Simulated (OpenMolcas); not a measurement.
**HF/ANO-XS-VDZP (DKH2) run of CS (carbon monosulfide)**

Wanted: the energy of CS (carbon monosulfide). 

Program for the calculation: OpenMolcas 26.06.

**What was measured.**

NIST CCCBDB quotes, for the gas: dipole moment 1.98 D.

The runs below try to reproduce these values; the comparison stands at the end.

**1. Starting point**

CS: 2 atoms, total charge 0, spin state singlet. As SMILES, `[C-]#[S+]`. Geometry: the measured bond length.

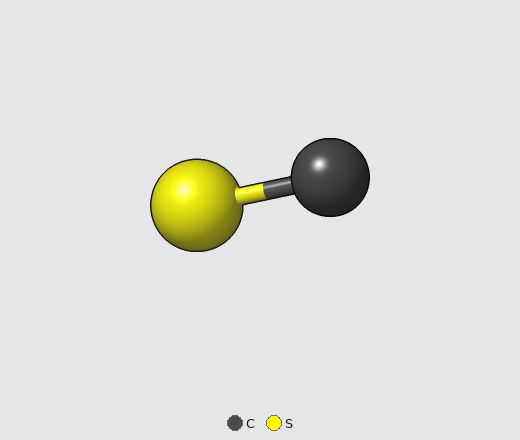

The structure, seen from a chosen angle (carbon dark grey, sulfur yellow).

**2. The energy at HF/ANO-XS-VDZP (DKH2)**

Contents of input.xyz:

```xyz
2

C      0.000000     0.000000     0.000000
S      0.000000     0.000000     1.534941
```

Contents of job.input:

```
* CS Hartree-Fock
>>> EXPORT MOLCAS_PRINT=2

&gateway
  coord = input.xyz
  basis = ANO-XS-VDZP
  group = NoSym

&seward
  relativistic = R02E00

&scf
  prorbitals = 1 1
```

Started as:

```bash
$ export MOLCAS_MEM=1860
$ pymolcas job.input > job.log
```

Log:

```text
--- Start Module: gateway ---

                                              &GATEWAY

                       available to each process: 1.9 GB of memory, 1 thread

++    Symmetry information:
      ---------------------

                    Character Table for C1

                             E
                    a        1  x, y, xy, Rz, z, xz, Ry, yz, Rx, I
--

++    Basis set information:
      ----------------------

      Basis set label: C.ANO-XS...3S2P1D.

      Electronic valence basis set:
      ------------------
      Associated Effective Charge   6.000000 au
      Associated Actual Charge      6.000000 au
      Nuclear Model: Finite nucleus - Gaussian distribution
        Gaussian exponent, Xi/bohr**(-2):  6.80775E+08

[... 88 lines left out ...]
      Nuclear repulsion energy =   33.09639407
[... 40 lines left out ...]
++ Convergence information
                                   SCF        iterations: Energy and convergence statistics
[... 15 lines left out ...]
       Convergence after  11 Iterations
[... 3 lines left out ...]
 *                                             SCF/KS-DFT Program, Final results                                             *
 *                                                       Final Results                                                       *
[... 79 lines left out ...]
++    Molecular properties:
      ---------------------

      Charge (e):
                      =   -0.0000
      Dipole Moment (debye):
      Origin of the operator (angstrom)=    0.0000    0.0000    1.1161
                   X=  7.1488E-14               Y= -1.6240E-13               Z=  1.4721E+00           Total=  1.4721E+00
      Quadrupole Moment (debye*angstrom):
      Origin of the operator (angstrom)=    0.0000    0.0000    1.1161
                  XX= -1.8295E+01              XY=  3.9872E-14              XZ= -1.5030E-13              YY= -1.8295E+01
                  YZ= -1.6648E-13              ZZ= -2.0460E+01
      In traceless form (debye*angstrom)
                  XX=  1.0825E+00              XY=  5.9807E-14              XZ= -2.2545E-13              YY=  1.0825E+00
                  YZ= -2.4971E-13              ZZ= -2.1650E+00
--

--- Stop Module: scf /rc=_RC_ALL_IS_WELL_ ---

.##################.
.# Happy landing! #.
.##################.

    Timing: Wall=1.30 User=1.04 System=0.26
```

Wall time 1.5 s (1 thread of Arm Neoverse V2, shared host); peak memory 0.37 GiB.

**3. What came out**

At HF/ANO-XS-VDZP (DKH2):

| quantity | value |
| --- | --- |
| total energy | -436.40171 Eh |
| dipole moment | 1.47 D |
| HOMO energy | -12.52 eV |
| LUMO energy | 1.97 eV |
| HOMO–LUMO gap | 14.48 eV |

In words: The measured dipole moment is 1.98 D (NIST CCCBDB); the computed value is 0.51 D (26 %) too low.
